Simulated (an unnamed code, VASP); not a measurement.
**CdSe (Cadmoselite): VASP beside the unnamed code**

Wanted: the spread between two codes on one cell, functional and k mesh.

Program: the unnamed code. Level of theory: plane waves, with VASP 6.6.1 beside it; relaxation of cell and atoms at r2SCAN and relaxation of cell and atoms at HSE06. Results are calculated unless marked as measured.

### 1. Set-up

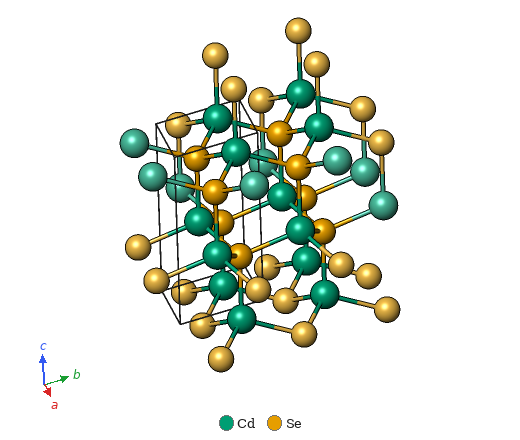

Start, viewed slightly off an axis; cadmium teal, selenium orange. 2×2×1 cells are drawn. Some periodic images of atoms are drawn too.

### 2. The unnamed code: relaxation of cell and atoms, r2SCAN

The unnamed code runs on its default PAW (the set named soft_2) files.

The relaxed volume is the usual yardstick between codes: its relative difference is about their pressure difference at one cell divided by the bulk modulus.

Input file input.yaml:

```yaml
crystal:
  lattice:
    - [4.3415671248, 0.0, 0.0]
    - [-2.1707835624, 3.7599074223, 0.0]
    - [0.0, 0.0, 7.0794104547]
  atoms:
    - { symbol: Cd, position: [0.6666666667, 0.3333333333, 0.5] }
    - { symbol: Cd, position: [0.3333333333, 0.6666666667, 0.0] }
    - { symbol: Se, position: [0.6666666667, 0.3333333333, 0.87679] }
    - { symbol: Se, position: [0.3333333333, 0.6666666667, 0.37679] }
hamiltonian:
  xc: r2scan
  pseudopotentials: { kind: paw }
kpoints:
  mp_grid: { grid: [6, 6, 4] }
scf:
  occupations: { method: gaussian, width: 0.03 }
relax:
  f_tol: 0.01
  max_steps: 60
  cell: { stress_tol: 0.05 }
output:
  forces: true
  stress: true
```

Command:

```
> dft run input.yaml --threads 4 --pin off --max-ram 9216MiB --backend cpu --events-out ev --progress --plain --runs-dir out
```

Numbers of over 12 decimals in the logs are rounded to 6 here.

What it wrote:

```text
Engine: dft, aarch64-unknown-linux-gnu
Pseudopotentials: kind: paw
Pseudopotential: Cd, paw, valence charge 20, recommended cutoff 500 eV (meta_gga), Cd.paw
Pseudopotential: Se, paw, valence charge 16, recommended cutoff 500 eV (meta_gga), Se.paw
Functional definition: r2SCAN
  parameter k0 = 0.174
  parameter k1 = 0.065
  parameter a1 = 4.9479
  exchange = r2scan_x(k0 = k0, k1 = k1, a1 = a1)
  correlation = r2scan_c
Crystal: 4 atoms, lattice volume = 115.564 Å³
Basis set: ecut = 500 eV, 2875 PW (Γ), exchange–correlation on 128×128×216 points (64 copies of the dense FFT grid, shifted against one another)
Bands: 44, of which v1, the nominal top of the filled ones, is band 36 counted from 1 (35 counted from 0)
Symmetry: 12 space group operations
Space group: P63mc (ITA 186), of the structure as read, at distance tolerance 4.9e-5 Å
k-points: 21 of 144 (time reversal used)
Non-local potential: Cd, projectors of the file, l = 0: 3, l = 1: 2, l = 2: 2, l = 3: 1
Non-local potential: Se, projectors of the file, l = 0: 2, l = 1: 2, l = 2: 3, l = 3: 1
PAW form: soft (Blöchl's): semilocal exchange-correlation on the pseudo side does not see the compensation charge
PAW frozen core: Cd, regenerated for the run's functional (the file was generated under x = pbe(κ = 0.804, μ = 0.219515), c = pbe(β = 0.066725))
PAW frozen core: Se, regenerated for the run's functional (the file was generated under x = pbe(κ = 0.804, μ = 0.219515), c = pbe(β = 0.066725))
PAW one-centre angular grid: Cd, 590 points (default); XC on 160 Gauss nodes
PAW one-centre angular grid: Se, 590 points (default); XC on 160 Gauss nodes
Initial density: superposition of atomic densities (neutral atoms: chi_scale 0, normalization atom), corrected by the library's trained network
Initial wavefunctions: pseudopotential atomic-orbital guess
Functional: x = r2scan, c = r2scan; τ floored in thin density (d = 2e-4 eV/Å³)
SCF iter   1: F=—  HF=-27495.653688 eV  |F-HF|=—  |Δ(HF+E_count)|=         —  Δρ=5.23e-3  dr2=2.01e-2  dr2_τ=3.02e-2  ethr=1.77e-3  ⟨swp⟩=6.3  Hψ=3386  notcnv=0  defer=5
preconditioner: auto → Resta (q_TF=auto, 2.521 Å⁻¹)  ε∞=3.6  [insulator: Δε(μ)=1.111 eV  Ē_g=12.732 eV  σ=0.030 eV  W_gap=1.00  n_scr=34 (ndim 8)  ℏωp=20.7 eV  f_vac=0.209  D(μ)=0.00/eV (n_scr^D=0)  ε∞_Penn≈3.6]
SCF iter   2: F=—  HF=-27495.668230 eV  |F-HF|=—  |Δ(HF+E_count)|=   1.45e-2  Δρ=2.89e-3  dr2=5.13e-3  dr2_τ=9.85e-4  ethr=2.79e-5  ⟨swp⟩=2.0  Hψ=1785  notcnv=0  defer=63
SCF iter   3: F=—  HF=-27495.670269 eV  |F-HF|=—  |Δ(HF+E_count)|=   2.04e-3  Δρ=9.19e-4  dr2=7.86e-4  dr2_τ=6.03e-5  ethr=7.12e-6  ⟨swp⟩=2.4  Hψ=1335  notcnv=0  defer=42
automatic band count: iteration 3 solves 43 bands in place of 44: the levels show a gap, and the empty bands left out lie too high to hold charge; the band table lists the bands solved (type scf.n_extra_bands for more)
SCF iter   4: F=—  HF=-27495.670582 eV  |F-HF|=—  |Δ(HF+E_count)|=   3.14e-4  Δρ=1.88e-4  dr2=4.13e-5  dr2_τ=2.52e-6  ethr=1.09e-6  ⟨swp⟩=2.4  Hψ=1407  notcnv=0  defer=42
SCF iter   5: F=—  HF=-27495.670660 eV  |F-HF|=—  |Δ(HF+E_count)|=   7.72e-5  Δρ=6.60e-5  dr2=6.94e-6  dr2_τ=1.57e-7  ethr=5.73e-8  ⟨swp⟩=2.4  Hψ=1425  notcnv=0  defer=42
SCF iter   6: F=—  HF=-27495.670663 eV  |F-HF|=—  |Δ(HF+E_count)|=   2.92e-6  Δρ=1.76e-5  dr2=3.32e-7  dr2_τ=9.85e-9  ethr=9.63e-9  ⟨swp⟩=2.0  Hψ=1239  notcnv=0  defer=42
SCF iter   7: F=-27495.670663 eV  HF=-27495.670663 eV  |F-HF|=1.31e-8  |Δ(HF+E_count)|=   2.00e-7  Δρ=4.20e-6  dr2=1.99e-8  dr2_τ=8.98e-10  ethr=1.39e-10  ⟨swp⟩=4.0  Hψ=2918  notcnv=0
SCF 1 converged in 7 iterations: F = -27495.670663 eV  dr2 = 1.99e-8
  greatest PAW one-centre occupation: 1.001 electrons in one spin orbital (limit 2), on the Cd atom at site 0 (counted from 0), in its partial waves of l = 1
relax step   1: F+E_penalty+E_count = -27495.67066273 eV  Δ(F+E_penalty+E_count) = +0.000e0 eV  max|allowed force component| = 2.689e-2 eV/Å  Δτ_max = 0.0000 Å  P = -0.039 GPa  Ω = 115.564 Å³  (7 SCF iters, dr2 threshold 1.00e-7 eV, accepted)
[...]
relax step   2: F+E_penalty+E_count = -27495.67086898 eV  Δ(F+E_penalty+E_count) = -2.062e-4 eV  max|allowed force component| = 1.037e-3 eV/Å  Δτ_max = 0.0027 Å  P = +0.020 GPa  Ω = 115.427 Å³  energy of the carried Pulay correction = +3.214e-5 eV  (5 SCF iters, dr2 threshold 6.37e-8 eV, accepted)
[...]
relax step   3: F+E_penalty+E_count = -27495.67084276 eV  Δ(F+E_penalty+E_count) = +2.622e-5 eV  max|allowed force component| = 1.030e-3 eV/Å  Δτ_max = 0.0000 Å  P = +0.020 GPa  Ω = 115.427 Å³  stress off target by 3.97e-2 GPa  SCF on the basis re-selected at this cell (its energy is not comparable with the rows above)  (5 SCF iters)
basis re-selected at this cell: Δ(F+E_penalty+E_count) = +2.622e-5 eV, ΔP = -0.000 GPa vs the last step (what re-selecting the basis moved, of the pressure what is left beyond the Pulay correction that the steps carried, after the strain that the cell walked since its last selection, with what the two solves' SCF thresholds leave and, on support functions, any second-order correction that the steps lacked; it is no m [...]
SCF converged after 5 iterations
Free energy (F): -27495.670843 eV
Harris-Foulkes:  -27495.670843 eV  (|F-HF|=0.00e0)
Internal energy: -27495.670843 eV  (E = F + TS)
E sigma→0 (E₀):  -27495.670843 eV
Fermi energy:    7.370569 eV
--- Per-component energies (eV) ---
  E_band       = -1877.470440
  E_kinetic    = 1248.320539
  E_local      = -12902.130090  (includes V_loc(G=0)·N_el)
  E_nonlocal   = -1121.314603
  E_hartree    = 6132.593381
  E_xc         = -533.111327
  E_vxc        = -703.070772  (∫ρ·V_xc dr)
  E_paw        = -12062.857171  (= ΣΔE_a)
  E_vpaw       = -709.495180  (= ΣTr[D̂ρ^β])
  E_aug_tail   = -0.000410  (compensation charges beyond the density's cutoff)
  E_vtau       = 45.033505  (kinetic-family band-sum trace: ∫τ·v_τ [+ j·A + Jᵃ·Aᵃ] dr)
  E_ewald      = -8252.512080
  E_core_change = -4.659082  (= ΣΔE_core)
  E_smearing   = -0.000000  (= −TS)
  E_closure    = 0.000000  (closes the sum)
  Σ components = -27495.670843   (vs F -27495.670843, Δ=0.00e0)
--- Forces (eV/Å), atoms counted from 1 ---
  atom   1  Cd     0.00000000     0.00000000    -0.00103333
  atom   2  Cd    -0.00000000    -0.00000000    -0.00103333
  atom   3  Se     0.00000000     0.00000000     0.00102742
  atom   4  Se     0.00000000    -0.00000000     0.00102742
  max |Σ_I F_I| component: 1.18e-5 eV/Å
--- Stress (GPa, compression-positive) ---
        0.010418       0.000000       0.000000
        0.000000       0.010418       0.000000
        0.000000       0.000000       0.039745
  P = ⅓ Tr σ = 0.0202 GPa (0.202 kbar)
--- Relaxed structure (2 steps of the walk, 2 accepted, 1 SCFs on fresh bases) ---
  F+E_penalty+E_count = -27495.67084276 eV   max|allowed force component| = 1.030e-3 eV/Å   (the final SCF, on the basis selected at the relaxed cell)
  cell:  # Å, volume = 115.4269 Å³
    - [4.340851, 0.0, 0.0]
    - [-2.170426, 3.759287, 0]
    - [0.0, 0, 7.073374]
  atoms:
    - { symbol: Cd, position: [0.666667, 0.333333, 0.500382] }
    - { symbol: Cd, position: [0.333333, 0.666667, 0.000382439] }
    - { symbol: Se, position: [0.666667, 0.333333, 0.876408] }
    - { symbol: Se, position: [0.333333, 0.666667, 0.376408] }
```

It took 12 s on 4 threads of Arm Neoverse V2, shared host; peak memory 0.63 GiB; 46 s of CPU time.

### 3. VASP: relaxation of cell and atoms, r2SCAN

The same cell, functional, mesh and smearing now go to VASP, with its own data sets and cutoff.

Lines of VASP's logs that name or quote its potential files are left out.

Input file INCAR:

```
SYSTEM = CdSe
PREC = Accurate
ENCUT = 450
EDIFF = 1E-06
NELM = 100
ISMEAR = 0
SIGMA = 0.03
LREAL = .FALSE.
ALGO = Normal
METAGGA = R2SCAN
LASPH = .TRUE.
NBANDS = 24
LORBIT = 11
LWAVE = .FALSE.
LCHARG = .FALSE.
KPAR = 8
IBRION = 2
NSW = 50
ISIF = 3
EDIFFG = -0.006
```

Input file POSCAR:

```
CdSe
1.0
    4.3415671248      0.0000000000      0.0000000000
   -2.1707835624      3.7599074223      0.0000000000
    0.0000000000      0.0000000000      7.0794104547
Cd Se
2 2
Direct
    0.6666666667      0.3333333333      0.5000000000
    0.3333333333      0.6666666667      0.0000000000
    0.6666666667      0.3333333333      0.8767900000
    0.3333333333      0.6666666667      0.3767900000
```

Input file KPOINTS:

```
Automatic mesh
0
Gamma
6 6 4
0 0 0
```

The projector-augmented-wave data sets are Cd and Se (PBE family, release 64).

Command:

```
> mpirun -np 8 vasp_std
```

What it wrote:

```text
[banner, memory and clock lines left out]
running    8 mpi-ranks, on    1 nodes
 distrk:  each k-point on    1 cores,    8 groups
 distr:  one band on    1 cores,    1 groups

 POSCAR found type information on POSCAR CdSe
 POSCAR found :  2 types and       4 ions
|                                                                             |
|           W    W    AA    RRRRR   N    N  II  N    N   GGGG   !!!           |
|           W    W   A  A   R    R  NN   N  II  NN   N  G    G  !!!           |
|           W    W  A    A  R    R  N N  N  II  N N  N  G       !!!           |
|           W WW W  AAAAAA  RRRRR   N  N N  II  N  N N  G  GGG   !            |
|           WW  WW  A    A  R   R   N   NN  II  N   NN  G    G                |
|           W    W  A    A  R    R  N    N  II  N    N   GGGG   !!!           |
|                                                                             |
|     For optimal performance we recommend to set                             |
|       NCORE = 2 up to number-of-cores-per-socket                            |
|     NCORE specifies how many cores store one orbital (NPAR=cpu/NCORE).      |
|     This setting can greatly improve the performance of VASP for DFT.       |
|     The default, NCORE=1 might be grossly inefficient on modern             |
|     multi-core architectures or massively parallel machines. Do your        |
|     Unfortunately you need to use the default for GW and RPA                |
|     calculations (for HF NCORE is supported but not extensively tested      |
|     yet).                                                                   |
|                                                                             |

|                                                                             |
|               ----> ADVICE to this user running VASP <----                  |
|                                                                             |
|     You enforced a specific xc type in the INCAR file but a different       |
|     [... a line on the potential file left out ...]
|     I HOPE YOU KNOW WHAT YOU ARE DOING!                                     |
|                                                                             |

 LDA part: xc-table for (None), standard interpolation
 POSCAR, INCAR and KPOINTS ok, starting setup
 FFT: planning ... GRIDC
 FFT: planning ... GRID_SOFT
 FFT: planning ... GRID
 WAVECAR not read
 entering main loop
       N       E                     dE             d eps       ncg     rms          rms(c)
DAV:   1     0.156840026316E+03    0.15684E+03   -0.16270E+04  1008   0.123E+03
DAV:   2    -0.705649182325E+02   -0.22740E+03   -0.22168E+03  1184   0.316E+02
DAV:   3    -0.815210421178E+02   -0.10956E+02   -0.10928E+02  1248   0.711E+01
DAV:   4    -0.815915810973E+02   -0.70539E-01   -0.70529E-01  1136   0.560E+00
DAV:   5    -0.815921410027E+02   -0.55991E-03   -0.55988E-03  1248   0.451E-01    0.790E+00
DAV:   6    -0.718523755071E+02    0.97398E+01   -0.71234E+00  1016   0.314E+01    0.103E+01
DAV:   7    -0.718074428555E+02    0.44933E-01   -0.47148E-01  1168   0.575E+00    0.772E+00
DAV:   8    -0.718233597552E+02   -0.15917E-01   -0.24566E-01  1072   0.501E+00    0.172E+00
DAV:   9    -0.718281131950E+02   -0.47534E-02   -0.44080E-02  1224   0.139E+00    0.289E-01
DAV:  10    -0.718278372197E+02    0.27598E-03   -0.33176E-03  1080   0.451E-01    0.156E-01
DAV:  11    -0.718279131227E+02   -0.75903E-04   -0.19506E-03  1096   0.432E-01    0.660E-02
DAV:  12    -0.718279419760E+02   -0.28853E-04   -0.11048E-04  1176   0.959E-02    0.433E-02
DAV:  13    -0.718279383852E+02    0.35908E-05   -0.52409E-05  1128   0.690E-02    0.485E-03
DAV:  14    -0.718279390799E+02   -0.69467E-06   -0.78164E-07   848   0.754E-03
   1 F= -.71827939E+02 E0= -.71827939E+02  d E =-.718279E+02
[...]
2 F= -.71828112E+02 E0= -.71828112E+02  d E =-.172713E-03
[...]
3 F= -.71828117E+02 E0= -.71828117E+02  d E =-.177792E-03
 curvature:  -0.42 expect dE=-0.128E-04 dE for cont linesearch -0.293E-07
 trial: gam= 0.08301 g(F)=  0.151E-04 g(S)=  0.150E-04 ort =-0.545E-05 (trialstep = 0.969E+00)
 search vector abs. value=  0.322E-04
 bond charge predicted
       N       E                     dE             d eps       ncg     rms          rms(c)
DAV:   1    -0.718281962425E+02   -0.79579E-04   -0.82136E-03  1016   0.652E-01    0.724E-02
DAV:   2    -0.718281396590E+02    0.56584E-04   -0.31322E-04  1144   0.181E-01    0.246E-02
DAV:   3    -0.718281343922E+02    0.52668E-05   -0.18746E-05  1032   0.378E-02    0.219E-02
DAV:   4    -0.718281350933E+02   -0.70111E-06   -0.32972E-06   976   0.105E-02
   4 F= -.71828135E+02 E0= -.71828135E+02  d E =-.182217E-04
 trial-energy change:   -0.000018  1 .order   -0.000019   -0.000029   -0.000009
 step:   1.4369(harm=  1.4369)  dis= 0.00078  next Energy=   -71.828138 (dE=-0.213E-04)
 reached required accuracy - stopping structural energy minimisation
```

Parts of OUTCAR (step 3):

```text
ion  position               nearest neighbor table
   1  0.667  0.333  0.500-   4 2.65   4 2.65   4 2.65   3 2.67
   2  0.333  0.667  0.000-   3 2.65   3 2.65   3 2.65   4 2.67
   3  0.667  0.333  0.877-   2 2.65   2 2.65   2 2.65   1 2.67
   4  0.333  0.667  0.377-   1 2.65   1 2.65   1 2.65   2 2.67

  LATTYP: Found a hexagonal cell.
 ALAT       =     4.3415671248
 C/A-ratio  =     1.6306117702

 Subroutine GETGRP returns: Found 12 space group operations
 (whereof  6 operations were pure point group operations)

The static configuration has the point symmetry C_3v.
 The point group associated with its full space group is C_6v.

 Found     21 irreducible k-points:

   k-points           NKPTS =     21   k-points in BZ     NKDIM =     21   number of bands    NBANDS=     24

   dimension x,y,z NGX =    30 NGY =   30 NGZ =   50
   dimension x,y,z NGXF=    60 NGYF=   60 NGZF=  100

   ENCUT  =  450.0 eV  33.07 Ry    5.75 a.u.   7.51  7.51 12.25*2*pi/ulx,y,z

   NELECT =      36.0000    total number of electrons

 k-points in reciprocal lattice and weights: Automatic mesh
   0.00000000  0.00000000  0.00000000       0.007
   0.16666667  0.00000000  0.00000000       0.042
   0.33333333 -0.00000000  0.00000000       0.042
   0.50000000 -0.00000000  0.00000000       0.021
   0.16666667  0.16666667  0.00000000       0.042
   0.33333333  0.16666667  0.00000000       0.083
   0.33333333  0.33333333  0.00000000       0.014
   0.00000000  0.00000000  0.25000000       0.014
   0.16666667  0.00000000  0.25000000       0.083
[...]
0.33333333  0.16666667  0.50000000       0.083
   0.33333333  0.33333333  0.50000000       0.014

 average (electrostatic) potential at core
       1 -45.7115       2 -45.7115       3 -61.0225       4 -61.0225

 E-fermi :   0.5675

 k-point     1 :       0.0000    0.0000    0.0000
  band No.  band energies     occupation
    ...
     14      -0.3106      2.00000
     15      -0.3106      2.00000
     16       0.3883      2.00000
     17       0.4250      2.00000
     18       0.4250      2.00000
     19       1.5159      0.00000
     20       3.0496      0.00000
     21       6.7978      0.00000
     22       6.7979      0.00000
     23       7.1203      0.00000
    ...

 k-point     2 :       0.1667    0.0000    0.0000
  band No.  band energies     occupation
    ...
     14      -1.2997      2.00000
     15      -0.8749      2.00000
     16      -0.6193      2.00000
     17       0.1899      2.00000
     18       0.2404      2.00000
     19       2.7573      0.00000
     20       3.9721      0.00000
     21       6.1050      0.00000
     22       7.1531      0.00000
     23       7.1701      0.00000
    ...

 k-point     3 :       0.3333   -0.0000    0.0000
  band No.  band energies     occupation
    ...
     14      -2.5236      2.00000
     15      -2.1269      2.00000
     16      -1.1410      2.00000
     17      -0.3793      2.00000
     18      -0.1264      2.00000
     19       3.8072      0.00000
     20       4.2577      0.00000
     21       5.8435      0.00000
     22       6.6706      0.00000
     23       7.4220      0.00000
    ...

  Total       -0.0118185     -0.0118185      0.0158297      0.0000000      0.0000000      0.0000000
  in kB       -0.1636292     -0.1636292      0.2191644      0.0000000      0.0000000      0.0000000
  external PRESSURE =      -0.0360313 kB  Pullay stress =       0.0000000 kB

  energy-cutoff  :      450.00
  volume of cell :      115.72
      direct lattice vectors                 reciprocal lattice vectors
     4.345484261  0.000000000  0.000000000     0.230123949  0.132862124  0.000000000
    -2.172742131  3.763299762  0.000000000     0.000000000  0.265724248  0.000000000
     0.000000000 -0.000000000  7.076291813     0.000000000  0.000000000  0.141316953

 POSITION                                       TOTAL-FORCE (eV/Angst)
 -----------------------------------------------------------------------------------
      2.17274      1.25443      3.53983        -0.000000     -0.000000      0.003948
     -0.00000      2.50887      0.00169         0.000000     -0.000000      0.003948
      2.17274      1.25443      6.20273         0.000000      0.000000     -0.003948
     -0.00000      2.50887      2.66459         0.000000      0.000000     -0.003948
 -----------------------------------------------------------------------------------
    total drift:                               -0.000000      0.000000     -0.002806

  FREE ENERGIE OF THE ION-ELECTRON SYSTEM (eV)
  ---------------------------------------------------
  free  energy   TOTEN  =       -71.8281350933 eV

  energy  without entropy=      -71.8281350933  energy(sigma->0) =      -71.82813509

 reached required accuracy - stopping structural energy minimisation

 total charge
# of ion       s       p       d       tot
------------------------------------------
    1        0.416   0.291   9.573  10.280
    2        0.416   0.291   9.573  10.280
    3        1.438   2.442   0.020   3.900
    4        1.438   2.442   0.020   3.900
--------------------------------------------------
tot          3.707   5.466  19.185  28.359

[... 3 further parts left out ...]
```

CONTCAR:

```
CdSe
   1.00000000000000
     4.3454842614385321    0.0000000000000000    0.0000000000000000
    -2.1727421307192660    3.7632997621390305    0.0000000000000000
     0.0000000000000000   -0.0000000000000000    7.0762918125518608
  Cd              Se
     2     2
Direct
     0.6666666667000030    0.3333333332999970    0.5002384853827546
     0.3333333332999970    0.6666666667000030    0.0002384853827546
     0.6666666667000030    0.3333333332999970    0.8765515146172451
     0.3333333332999970    0.6666666667000030    0.3765515146172452
```

### 4. Side by side

Known differences besides the PAW data sets themselves: VASP keeps PBE cores, the unnamed code makes them for the functional; both relaxations stop at a tolerance, which leaves soft axes loose, and VASP keeps its plane-wave basis; the data sets hold 72 valence electrons in the unnamed code (default PAW (the set named soft_2) files) and 36 in VASP; the cutoff is 500 eV in the unnamed code and 450 eV in VASP; the unnamed code adds a Pulay correction to the stress that steers its cell, VASP none. Total energies have different zeros and are not compared.

The two programs side by side:

```csv
quantity,unnamed code,VASP,difference
volume (Å³),115.43,115.72,-0.25 %
"edge a after relaxation, in the typed setting (Å)",4.341,4.346,-0.11 %
"edge c after relaxation, in the typed setting (Å)",7.073,7.076,-0.04 %
```

The walks stopped with 0.02 GPa left in the unnamed code and 0.00 GPa in VASP; each walk ends within a tolerance, so the volume difference is uncertain by about these residues over the bulk modulus, most in soft cells.

(Continued in part 2 of 2.)

[Lines on the potential files, build, host, timing and source positions are cut from VASP's logs without a mark.]

[Logs are printed without paths, hosts, clocks, repeated set-up lines and the standing remarks that a program may print on its own settings, such as how far it seeks lower states.]

[Hosts, paths, dates, database ids (printed as entryN), source tags and the programs' standing remarks are cut or masked in the printed files.]
